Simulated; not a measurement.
# SiAsH₄ (doublet): PBE, r2SCAN, PBE0, B3LYP, wB97M-V over vertical spin and charge gaps and displaced geometries, cc-pVDZ, part 2 of 3

Gaussian basis; cc-pVDZ, all electrons in the functionals. Earlier steps stand in the parts before.

## (16) PBE0, charge 1, singlet

in.yaml reads:

```yaml
crystal:
  periodic: [false, false, false]
  atoms:
    - {symbol: Si, position_ang: [-0.124629, 0.000001, 1.681959]}
    - {symbol: As, position_ang: [0.057778, 0.000000, -0.667422]}
    - {symbol: H, position_ang: [0.561776, -1.209969, 2.222531]}
    - {symbol: H, position_ang: [0.561775, 1.209971, 2.222530]}
    - {symbol: H, position_ang: [-0.972792, -1.104005, -0.850585]}
    - {symbol: H, position_ang: [-0.972793, 1.104003, -0.850586]}
basis:
  gaussian: {orbitals: cc-pVDZ}
total_charge: 1
magnetization: {spin_polarized: true, initial_magnetization: 0}
hamiltonian: {xc: {name: PBE0}}
output: {orbitals: {seedname: orbitals}}
```

The run is started by

```bash
dft run in.yaml --threads 1 --pin off --events-out ev --progress --plain --max-ram 2393MiB
```

Log (excerpt; [...] marks lines left out):

```text
Functional definition: PBE0
  name "PBE0"
  cite "Adamo & Barone, J. Chem. Phys. 110, 6158 (1999) doi:10.1063/1.478522"
  cite "Perdew, Burke & Ernzerhof, Phys. Rev. Lett. 77, 3865 (1996) doi:10.1103/PhysRevLett.77.3865"
  parent pbe
[...]
684 factors; integrals over basis functions are off by at most 1.1e-3 eV
[...]
mean field -68763.09457051 eV, -2526.9971161668 hartree, gradient 2.2e-5 eV, S^2 0.000000; 1 other end points of the search recorded, 0 dependent functions left out
reference -68763.09459357 eV, -2526.9971170140 hartree; 25, 25 occupied and 40, 40 virtual orbitals, 684 factors
Total energy: -68763.09459357 eV, -2526.9971170140 hartree
```

It took 4.3 s on 1 thread of Arm Neoverse V2, shared host.

From the report: ⟨S²⟩ of the determinant 0.000 (pure singlet: 0.00).

From charge 0, doublet: +779.4 kJ/mol.

## (17) PBE0, charge 1, triplet

Changes to in.yaml since step 16:

```diff
@@ -12,4 +12,4 @@
 total_charge: 1
-magnetization: {spin_polarized: true, initial_magnetization: 0}
+magnetization: {spin_polarized: true, initial_magnetization: 2}
 hamiltonian: {xc: {name: PBE0}}
-output: {orbitals: {seedname: orbitals}}
+output: {forces: true, orbitals: {seedname: orbitals}}
```

Same command.

Log:

```text
Functional definition: PBE0
  name "PBE0"
  cite "Adamo & Barone, J. Chem. Phys. 110, 6158 (1999) doi:10.1063/1.478522"
  cite "Perdew, Burke & Ernzerhof, Phys. Rev. Lett. 77, 3865 (1996) doi:10.1103/PhysRevLett.77.3865"
  parent pbe
  parameter a = 0.25
  parameter kappa = 0.804
  parameter beta = 0.06672455060314922
  exchange = (1 - a)*pbe_x(kappa = kappa, mu = beta*pi^2/3) + a*exact_x
  correlation = pbe_c(beta = beta)
684 factors; integrals over basis functions are off by at most 1.1e-3 eV
mean field evaluation 1: about -68760.4216 eV, gradient 9.4e0 eV
mean field evaluation 2: about -68760.9239 eV, gradient 6.3e0 eV
mean field evaluation 4: about -68761.2651 eV, gradient 4.5e-1 eV
mean field evaluation 8: about -68761.3190 eV, gradient 3.8e-2 eV
mean field evaluation 16: about -68761.3191 eV, gradient 2.5e-4 eV
mean field -68761.31907935 eV, -2526.9318680701 hartree, gradient 7.6e-5 eV, S^2 2.005147; 0 other end points of the search recorded, 0 dependent functions left out
the calculation of the forces begins
reference -68761.31910432 eV, -2526.9318689876 hartree; 26, 24 occupied and 39, 41 virtual orbitals, 684 factors
Total energy: -68761.31910432 eV, -2526.9318689876 hartree
Atom 0 at    -0.124629     0.000001     1.681959 Å, force     0.644058     0.000001     2.101382 eV/Å
Atom 1 at     0.057778     0.000000    -0.667422 Å, force    -0.968497    -0.000001    -0.349804 eV/Å
Atom 2 at     0.561776    -1.209969     2.222531 Å, force    -0.158829    -0.375563    -0.307683 eV/Å
Atom 3 at     0.561775     1.209971     2.222530 Å, force    -0.158829     0.375562    -0.307683 eV/Å
Atom 4 at    -0.972792    -1.104005    -0.850585 Å, force     0.321049    -0.191224    -0.568106 eV/Å
Atom 5 at    -0.972793     1.104003    -0.850586 Å, force     0.321049     0.191223    -0.568106 eV/Å
Dipole moment:    -0.087818     0.000000     0.109412 e Å
```

Wall time 4.4 s (1 thread of Arm Neoverse V2, shared host).

From the report: ⟨S²⟩ of the determinant 2.005 (pure triplet: 2.00).

From charge 0, doublet: +950.7 kJ/mol.

## (18) PBE0, displaced geometry v1

in.yaml reads:

```yaml
crystal:
  periodic: [false, false, false]
  atoms:
    - {symbol: Si, position_ang: [-0.122719, 0.011265, 1.691568]}
    - {symbol: As, position_ang: [0.058855, -0.004877, -0.668966]}
    - {symbol: H, position_ang: [0.610817, -1.155536, 2.178374]}
    - {symbol: H, position_ang: [0.508039, 1.201590, 2.208175]}
    - {symbol: H, position_ang: [-1.068913, -1.096207, -0.916429]}
    - {symbol: H, position_ang: [-1.005203, 1.098782, -0.879246]}
basis:
  gaussian: {orbitals: cc-pVDZ}
magnetization: {spin_polarized: true, initial_magnetization: 1}
hamiltonian: {xc: {name: PBE0}}
output: {orbitals: {seedname: orbitals}}
```

Same command.

Log (excerpt; [...] marks lines left out):

```text
Functional definition: PBE0
  name "PBE0"
  cite "Adamo & Barone, J. Chem. Phys. 110, 6158 (1999) doi:10.1063/1.478522"
  cite "Perdew, Burke & Ernzerhof, Phys. Rev. Lett. 77, 3865 (1996) doi:10.1103/PhysRevLett.77.3865"
  parent pbe
[...]
684 factors; integrals over basis functions are off by at most 1.1e-3 eV
[...]
mean field -68771.07385317 eV, -2527.2903493960 hartree, gradient 4.0e-5 eV, S^2 0.753158; 0 other end points of the search recorded, 0 dependent functions left out
reference -68771.07387719 eV, -2527.2903502788 hartree; 26, 25 occupied and 39, 40 virtual orbitals, 684 factors
Total energy: -68771.07387719 eV, -2527.2903502788 hartree
```

Wall time 2.6 s (1 thread of Arm Neoverse V2, shared host).

From the report: ⟨S²⟩ of the determinant 0.753 (pure doublet: 0.75).

From charge 0, doublet: +9.5 kJ/mol.

## (19) PBE0, displaced geometry v2

in.yaml reads:

```yaml
crystal:
  periodic: [false, false, false]
  atoms:
    - {symbol: Si, position_ang: [-0.007566, -0.003224, 1.674960]}
    - {symbol: As, position_ang: [0.009967, 0.005149, -0.662827]}
    - {symbol: H, position_ang: [0.590586, -1.237243, 2.218945]}
    - {symbol: H, position_ang: [0.673693, 1.127427, 2.237158]}
    - {symbol: H, position_ang: [-0.963933, -1.205682, -0.938840]}
    - {symbol: H, position_ang: [-0.830404, 1.022589, -0.919875]}
basis:
  gaussian: {orbitals: cc-pVDZ}
magnetization: {spin_polarized: true, initial_magnetization: 1}
hamiltonian: {xc: {name: PBE0}}
output: {forces: true, orbitals: {seedname: orbitals}}
```

Same command.

Log:

```text
Functional definition: PBE0
  name "PBE0"
  cite "Adamo & Barone, J. Chem. Phys. 110, 6158 (1999) doi:10.1063/1.478522"
  cite "Perdew, Burke & Ernzerhof, Phys. Rev. Lett. 77, 3865 (1996) doi:10.1103/PhysRevLett.77.3865"
  parent pbe
  parameter a = 0.25
  parameter kappa = 0.804
  parameter beta = 0.06672455060314922
  exchange = (1 - a)*pbe_x(kappa = kappa, mu = beta*pi^2/3) + a*exact_x
  correlation = pbe_c(beta = beta)
684 factors; integrals over basis functions are off by at most 9.6e-4 eV
mean field evaluation 1: about -68770.2659 eV, gradient 5.6e0 eV
mean field evaluation 2: about -68770.5321 eV, gradient 2.3e0 eV
mean field evaluation 4: about -68770.5755 eV, gradient 9.4e-1 eV
mean field evaluation 8: about -68770.6322 eV, gradient 8.0e-2 eV
mean field evaluation 16: about -68770.6323 eV, gradient 9.3e-5 eV
mean field -68770.63233818 eV, -2527.2741240194 hartree, gradient 2.9e-5 eV, S^2 0.753723; 0 other end points of the search recorded, 0 dependent functions left out
the calculation of the forces begins
reference -68770.63236181 eV, -2527.2741248877 hartree; 26, 25 occupied and 39, 40 virtual orbitals, 684 factors
Total energy: -68770.63236181 eV, -2527.2741248877 hartree
Atom 0 at    -0.007566    -0.003224     1.674960 Å, force    -1.276239    -0.675859    -0.272277 eV/Å
Atom 1 at     0.009967     0.005149    -0.662827 Å, force     3.213270    -4.449056     0.326750 eV/Å
Atom 2 at     0.590586    -1.237243     2.218945 Å, force     0.265029    -0.434962     0.028575 eV/Å
Atom 3 at     0.673693     1.127427     2.237158 Å, force     0.712620     1.102724     0.359212 eV/Å
Atom 4 at    -0.963933    -1.205682    -0.938840 Å, force     0.397240     0.861566     0.322032 eV/Å
Atom 5 at    -0.830404     1.022589    -0.919875 Å, force    -3.311920     3.595587    -0.764292 eV/Å
Dipole moment:    -0.112832     0.049349    -0.041495 e Å
```

Run time: 4.3 s. Hardware: 1 thread of Arm Neoverse V2, shared host.

From the report: ⟨S²⟩ of the determinant 0.754 (pure doublet: 0.75).

From charge 0, doublet: +52.1 kJ/mol.

Orbitals, density, ELF and potential are computed afterwards from the orbital file.

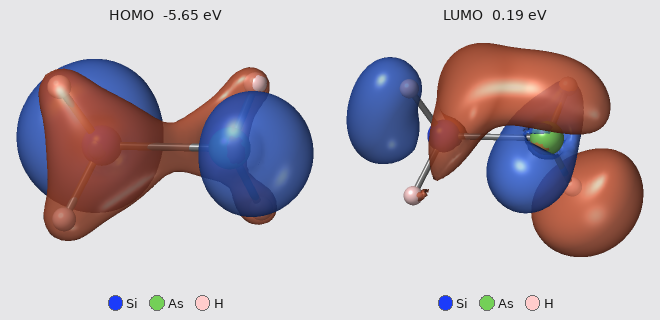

Frontier orbitals at PBE0/cc-pVDZ (alpha spin); each surface holds 70 % of the orbital's density, blue and red mark the sign.

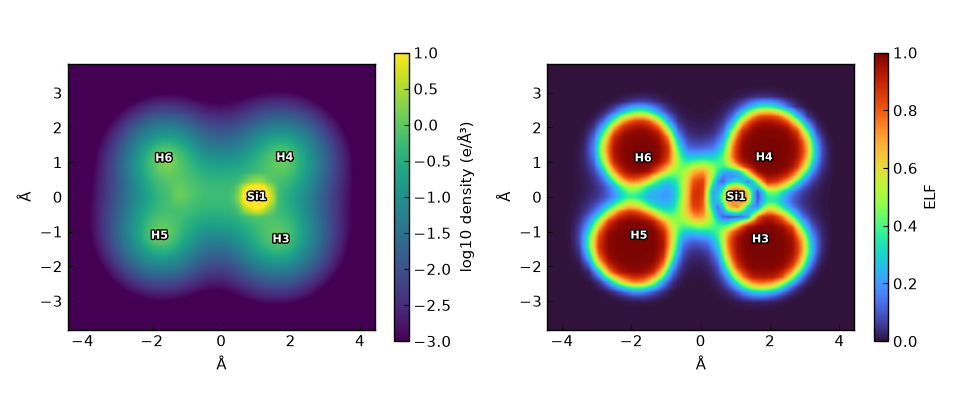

Density (left) and ELF (right) in a plane through or near 5 of the atoms.

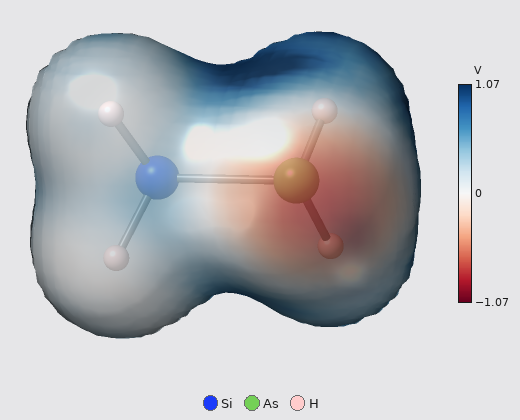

The potential that a unit positive charge feels on the 0.002 e/bohr³ surface, from -0.65 V near As2 to 1.07 V near H6.

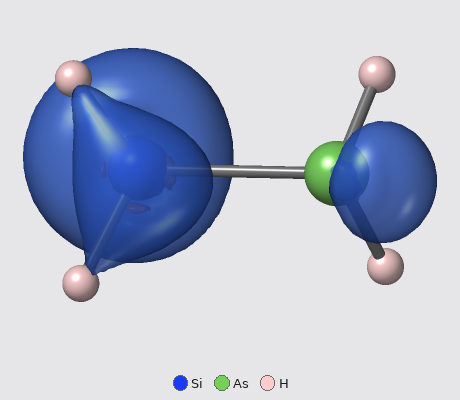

Spin density at ±0.03 e/Å³ (alpha excess blue, beta excess red).

## (20) B3LYP, charge 0, doublet

in.yaml reads:

```yaml
crystal:
  periodic: [false, false, false]
  atoms:
    - {symbol: Si, position_ang: [-0.124629, 0.000001, 1.681959]}
    - {symbol: As, position_ang: [0.057778, 0.000000, -0.667422]}
    - {symbol: H, position_ang: [0.561776, -1.209969, 2.222531]}
    - {symbol: H, position_ang: [0.561775, 1.209971, 2.222530]}
    - {symbol: H, position_ang: [-0.972792, -1.104005, -0.850585]}
    - {symbol: H, position_ang: [-0.972793, 1.104003, -0.850586]}
basis:
  gaussian: {orbitals: cc-pVDZ}
magnetization: {spin_polarized: true, initial_magnetization: 1}
hamiltonian: {xc: {name: B3LYP}}
```

The command is unchanged.

Log (excerpt; [...] marks lines left out):

```text
Functional definition: B3LYP
  name "B3LYP"
  cite "Stephens, Devlin, Chabalowski & Frisch, J. Phys. Chem. 98, 11623 (1994) doi:10.1021/j100096a001"
  cite "Becke, Phys. Rev. A 38, 3098 (1988) doi:10.1103/PhysRevA.38.3098"
  cite "Lee, Yang & Parr, Phys. Rev. B 37, 785 (1988) doi:10.1103/PhysRevB.37.785"
  cite "Vosko, Wilk & Nusair, Can. J. Phys. 58, 1200 (1980) doi:10.1139/p80-159"
[...]
684 factors; integrals over basis functions are off by at most 1.1e-3 eV
[...]
mean field -68783.70552717 eV, -2527.7545548532 hartree, gradient 4.5e-5 eV, S^2 0.752312; 0 other end points of the search recorded, 0 dependent functions left out
reference -68783.70575447 eV, -2527.7545632065 hartree; 26, 25 occupied and 39, 40 virtual orbitals, 684 factors
Total energy: -68783.70575447 eV, -2527.7545632065 hartree
```

It took 3.3 s on 1 thread of Arm Neoverse V2, shared host.

From the report: ⟨S²⟩ of the determinant 0.752 (pure doublet: 0.75).

## (21) B3LYP, charge 0, quartet

Changes to in.yaml since step 20:

```diff
@@ -11,3 +11,3 @@
   gaussian: {orbitals: cc-pVDZ}
-magnetization: {spin_polarized: true, initial_magnetization: 1}
+magnetization: {spin_polarized: true, initial_magnetization: 3}
 hamiltonian: {xc: {name: B3LYP}}
```

The command is unchanged.

Log (excerpt; [...] marks lines left out):

```text
Functional definition: B3LYP
  name "B3LYP"
  cite "Stephens, Devlin, Chabalowski & Frisch, J. Phys. Chem. 98, 11623 (1994) doi:10.1021/j100096a001"
  cite "Becke, Phys. Rev. A 38, 3098 (1988) doi:10.1103/PhysRevA.38.3098"
  cite "Lee, Yang & Parr, Phys. Rev. B 37, 785 (1988) doi:10.1103/PhysRevB.37.785"
  cite "Vosko, Wilk & Nusair, Can. J. Phys. 58, 1200 (1980) doi:10.1139/p80-159"
[...]
684 factors; integrals over basis functions are off by at most 1.1e-3 eV
[...]
mean field -68777.59463449 eV, -2527.5299836896 hartree, gradient 2.4e-6 eV, S^2 3.754586; 8 other end points of the search recorded, 0 dependent functions left out
reference -68777.59486666 eV, -2527.5299922215 hartree; 27, 24 occupied and 38, 41 virtual orbitals, 684 factors
Total energy: -68777.59486666 eV, -2527.5299922215 hartree
```

It took 18 s on 1 thread of Arm Neoverse V2, shared host.

From the report: ⟨S²⟩ of the determinant 3.755 (pure quartet: 3.75).

From charge 0, doublet: +589.6 kJ/mol.

## (22) B3LYP, charge 1, singlet

Changes to in.yaml since step 21:

```diff
@@ -11,3 +11,4 @@
   gaussian: {orbitals: cc-pVDZ}
-magnetization: {spin_polarized: true, initial_magnetization: 3}
+total_charge: 1
+magnetization: {spin_polarized: true, initial_magnetization: 0}
 hamiltonian: {xc: {name: B3LYP}}
```

Launched as before.

Log (excerpt; [...] marks lines left out):

```text
Functional definition: B3LYP
  name "B3LYP"
  cite "Stephens, Devlin, Chabalowski & Frisch, J. Phys. Chem. 98, 11623 (1994) doi:10.1021/j100096a001"
  cite "Becke, Phys. Rev. A 38, 3098 (1988) doi:10.1103/PhysRevA.38.3098"
  cite "Lee, Yang & Parr, Phys. Rev. B 37, 785 (1988) doi:10.1103/PhysRevB.37.785"
  cite "Vosko, Wilk & Nusair, Can. J. Phys. 58, 1200 (1980) doi:10.1139/p80-159"
[...]
684 factors; integrals over basis functions are off by at most 1.1e-3 eV
[...]
mean field -68775.72371222 eV, -2527.4612285642 hartree, gradient 1.9e-5 eV, S^2 0.000000; 1 other end points of the search recorded, 0 dependent functions left out
reference -68775.72392799 eV, -2527.4612364938 hartree; 25, 25 occupied and 40, 40 virtual orbitals, 684 factors
Total energy: -68775.72392799 eV, -2527.4612364938 hartree
```

It took 3.9 s on 1 thread of Arm Neoverse V2, shared host.

From the report: ⟨S²⟩ of the determinant 0.000 (pure singlet: 0.00).

From charge 0, doublet: +770.1 kJ/mol.

## (23) B3LYP, charge 1, triplet

Changes to in.yaml since step 22:

```diff
@@ -12,3 +12,3 @@
 total_charge: 1
-magnetization: {spin_polarized: true, initial_magnetization: 0}
+magnetization: {spin_polarized: true, initial_magnetization: 2}
 hamiltonian: {xc: {name: B3LYP}}
```

Same command.

Log (excerpt; [...] marks lines left out):

```text
Functional definition: B3LYP
  name "B3LYP"
  cite "Stephens, Devlin, Chabalowski & Frisch, J. Phys. Chem. 98, 11623 (1994) doi:10.1021/j100096a001"
  cite "Becke, Phys. Rev. A 38, 3098 (1988) doi:10.1103/PhysRevA.38.3098"
  cite "Lee, Yang & Parr, Phys. Rev. B 37, 785 (1988) doi:10.1103/PhysRevB.37.785"
  cite "Vosko, Wilk & Nusair, Can. J. Phys. 58, 1200 (1980) doi:10.1139/p80-159"
[...]
684 factors; integrals over basis functions are off by at most 1.1e-3 eV
[...]
mean field -68773.79816527 eV, -2527.3904660189 hartree, gradient 1.3e-5 eV, S^2 2.003603; 0 other end points of the search recorded, 0 dependent functions left out
reference -68773.79838764 eV, -2527.3904741908 hartree; 26, 24 occupied and 39, 41 virtual orbitals, 684 factors
Total energy: -68773.79838764 eV, -2527.3904741908 hartree
```

Wall time 3.5 s (1 thread of Arm Neoverse V2, shared host).

From the report: ⟨S²⟩ of the determinant 2.004 (pure triplet: 2.00).

From charge 0, doublet: +955.9 kJ/mol.

## (24) B3LYP, displaced geometry v1

in.yaml reads:

```yaml
crystal:
  periodic: [false, false, false]
  atoms:
    - {symbol: Si, position_ang: [-0.122719, 0.011265, 1.691568]}
    - {symbol: As, position_ang: [0.058855, -0.004877, -0.668966]}
    - {symbol: H, position_ang: [0.610817, -1.155536, 2.178374]}
    - {symbol: H, position_ang: [0.508039, 1.201590, 2.208175]}
    - {symbol: H, position_ang: [-1.068913, -1.096207, -0.916429]}
    - {symbol: H, position_ang: [-1.005203, 1.098782, -0.879246]}
basis:
  gaussian: {orbitals: cc-pVDZ}
magnetization: {spin_polarized: true, initial_magnetization: 1}
hamiltonian: {xc: {name: B3LYP}}
```

The command is unchanged.

Log (excerpt; [...] marks lines left out):

```text
Functional definition: B3LYP
  name "B3LYP"
  cite "Stephens, Devlin, Chabalowski & Frisch, J. Phys. Chem. 98, 11623 (1994) doi:10.1021/j100096a001"
  cite "Becke, Phys. Rev. A 38, 3098 (1988) doi:10.1103/PhysRevA.38.3098"
  cite "Lee, Yang & Parr, Phys. Rev. B 37, 785 (1988) doi:10.1103/PhysRevB.37.785"
  cite "Vosko, Wilk & Nusair, Can. J. Phys. 58, 1200 (1980) doi:10.1139/p80-159"
[...]
684 factors; integrals over basis functions are off by at most 1.1e-3 eV
[...]
mean field -68783.62325406 eV, -2527.7515313722 hartree, gradient 7.7e-5 eV, S^2 0.752303; 0 other end points of the search recorded, 0 dependent functions left out
reference -68783.62348220 eV, -2527.7515397564 hartree; 26, 25 occupied and 39, 40 virtual orbitals, 684 factors
Total energy: -68783.62348220 eV, -2527.7515397564 hartree
```

Wall time 2.7 s (1 thread of Arm Neoverse V2, shared host).

From the report: ⟨S²⟩ of the determinant 0.752 (pure doublet: 0.75).

From charge 0, doublet: +7.9 kJ/mol.

## (25) B3LYP, displaced geometry v2

in.yaml reads:

```yaml
crystal:
  periodic: [false, false, false]
  atoms:
    - {symbol: Si, position_ang: [-0.007566, -0.003224, 1.674960]}
    - {symbol: As, position_ang: [0.009967, 0.005149, -0.662827]}
    - {symbol: H, position_ang: [0.590586, -1.237243, 2.218945]}
    - {symbol: H, position_ang: [0.673693, 1.127427, 2.237158]}
    - {symbol: H, position_ang: [-0.963933, -1.205682, -0.938840]}
    - {symbol: H, position_ang: [-0.830404, 1.022589, -0.919875]}
basis:
  gaussian: {orbitals: cc-pVDZ}
magnetization: {spin_polarized: true, initial_magnetization: 1}
hamiltonian: {xc: {name: B3LYP}}
```

Launched as before.

Log (excerpt; [...] marks lines left out):

```text
Functional definition: B3LYP
  name "B3LYP"
  cite "Stephens, Devlin, Chabalowski & Frisch, J. Phys. Chem. 98, 11623 (1994) doi:10.1021/j100096a001"
  cite "Becke, Phys. Rev. A 38, 3098 (1988) doi:10.1103/PhysRevA.38.3098"
  cite "Lee, Yang & Parr, Phys. Rev. B 37, 785 (1988) doi:10.1103/PhysRevB.37.785"
  cite "Vosko, Wilk & Nusair, Can. J. Phys. 58, 1200 (1980) doi:10.1139/p80-159"
[...]
684 factors; integrals over basis functions are off by at most 9.6e-4 eV
[...]
mean field -68783.16048618 eV, -2527.7345249666 hartree, gradient 8.7e-5 eV, S^2 0.752711; 0 other end points of the search recorded, 0 dependent functions left out
reference -68783.16070986 eV, -2527.7345331866 hartree; 26, 25 occupied and 39, 40 virtual orbitals, 684 factors
Total energy: -68783.16070986 eV, -2527.7345331866 hartree
```

Run time: 3.3 s. Hardware: 1 thread of Arm Neoverse V2, shared host.

From the report: ⟨S²⟩ of the determinant 0.753 (pure doublet: 0.75).

From charge 0, doublet: +52.6 kJ/mol.

## (26) wB97M-V, charge 0, doublet

in.yaml reads:

```yaml
crystal:
  periodic: [false, false, false]
  atoms:
    - {symbol: Si, position_ang: [-0.124629, 0.000001, 1.681959]}
    - {symbol: As, position_ang: [0.057778, 0.000000, -0.667422]}
    - {symbol: H, position_ang: [0.561776, -1.209969, 2.222531]}
    - {symbol: H, position_ang: [0.561775, 1.209971, 2.222530]}
    - {symbol: H, position_ang: [-0.972792, -1.104005, -0.850585]}
    - {symbol: H, position_ang: [-0.972793, 1.104003, -0.850586]}
basis:
  gaussian: {orbitals: cc-pVDZ}
magnetization: {spin_polarized: true, initial_magnetization: 1}
hamiltonian: {xc: {name: wB97M-V}}
output: {orbitals: {seedname: orbitals}}
```

Launched as before.

Log (excerpt; [...] marks lines left out):

```text
Functional definition: wB97M-V
  name "wB97M-V"
  cite "Mardirossian & Head-Gordon, J. Chem. Phys. 144, 214110 (2016) doi:10.1063/1.4952647"
  cite "Becke, J. Chem. Phys. 107, 8554 (1997) doi:10.1063/1.475007"
  cite "Vydrov & Van Voorhis, J. Chem. Phys. 133, 244103 (2010) doi:10.1063/1.3521275"
  # Of w^i u^j: cxij and so on, Table III.
[...]
  gx(w, u) = 1 - cx + cx01*u + cx10*w
[...]
684 factors; integrals over basis functions are off by at most 1.1e-3 eV
222 factors; integrals over basis functions are off by at most 6.1e-6 eV
[...]
mean field -68777.37394451 eV, -2527.5218734821 hartree, gradient 4.8e-5 eV, S^2 0.752096; 0 other end points of the search recorded, 0 dependent functions left out
reference -68777.37398139 eV, -2527.5218748377 hartree; 26, 25 occupied and 39, 40 virtual orbitals, 684 factors
Total energy: -68777.37398139 eV, -2527.5218748377 hartree
```

Wall time 16 s (1 thread of Arm Neoverse V2, shared host); peak memory 0.29 GiB.

From the report: ⟨S²⟩ of the determinant 0.752 (pure doublet: 0.75).

## (27) wB97M-V, charge 0, quartet

Changes to in.yaml since step 26:

```diff
@@ -11,3 +11,3 @@
   gaussian: {orbitals: cc-pVDZ}
-magnetization: {spin_polarized: true, initial_magnetization: 1}
+magnetization: {spin_polarized: true, initial_magnetization: 3}
 hamiltonian: {xc: {name: wB97M-V}}
```

Launched as before.

Log (excerpt; [...] marks lines left out):

```text
Functional definition: wB97M-V
  name "wB97M-V"
  cite "Mardirossian & Head-Gordon, J. Chem. Phys. 144, 214110 (2016) doi:10.1063/1.4952647"
  cite "Becke, J. Chem. Phys. 107, 8554 (1997) doi:10.1063/1.475007"
  cite "Vydrov & Van Voorhis, J. Chem. Phys. 133, 244103 (2010) doi:10.1063/1.3521275"
  # Of w^i u^j: cxij and so on, Table III.
[...]
  gx(w, u) = 1 - cx + cx01*u + cx10*w
[...]
684 factors; integrals over basis functions are off by at most 1.1e-3 eV
222 factors; integrals over basis functions are off by at most 6.1e-6 eV
[...]
mean field -68771.20237085 eV, -2527.2950723337 hartree, gradient 8.2e-6 eV, S^2 3.754410; 5 other end points of the search recorded, 0 dependent functions left out
reference -68771.20240698 eV, -2527.2950736611 hartree; 27, 24 occupied and 38, 41 virtual orbitals, 684 factors
Total energy: -68771.20240698 eV, -2527.2950736611 hartree
```

Run time: 40 s. Hardware: 1 thread of Arm Neoverse V2, shared host; peak memory 0.3 GiB.

From the report: ⟨S²⟩ of the determinant 3.754 (pure quartet: 3.75).

From charge 0, doublet: +595.5 kJ/mol.

## (28) wB97M-V, charge 1, singlet

Changes to in.yaml since step 27:

```diff
@@ -11,3 +11,4 @@
   gaussian: {orbitals: cc-pVDZ}
-magnetization: {spin_polarized: true, initial_magnetization: 3}
+total_charge: 1
+magnetization: {spin_polarized: true, initial_magnetization: 0}
 hamiltonian: {xc: {name: wB97M-V}}
```

Same command.

Log (excerpt; [...] marks lines left out):

```text
Functional definition: wB97M-V
  name "wB97M-V"
  cite "Mardirossian & Head-Gordon, J. Chem. Phys. 144, 214110 (2016) doi:10.1063/1.4952647"
  cite "Becke, J. Chem. Phys. 107, 8554 (1997) doi:10.1063/1.475007"
  cite "Vydrov & Van Voorhis, J. Chem. Phys. 133, 244103 (2010) doi:10.1063/1.3521275"
  # Of w^i u^j: cxij and so on, Table III.
[...]
  gx(w, u) = 1 - cx + cx01*u + cx10*w
[...]
684 factors; integrals over basis functions are off by at most 1.1e-3 eV
222 factors; integrals over basis functions are off by at most 6.1e-6 eV
[...]
mean field -68769.45080551 eV, -2527.2307034947 hartree, gradient 2.9e-5 eV, S^2 0.000000; 1 other end points of the search recorded, 0 dependent functions left out
reference -68769.45084319 eV, -2527.2307048793 hartree; 25, 25 occupied and 40, 40 virtual orbitals, 684 factors
Total energy: -68769.45084319 eV, -2527.2307048793 hartree
```

Run time: 19 s. Hardware: 1 thread of Arm Neoverse V2, shared host; peak memory 0.29 GiB.

From the report: ⟨S²⟩ of the determinant 0.000 (pure singlet: 0.00).

From charge 0, doublet: +764.5 kJ/mol.

(Part 2 of 3 ends here.)
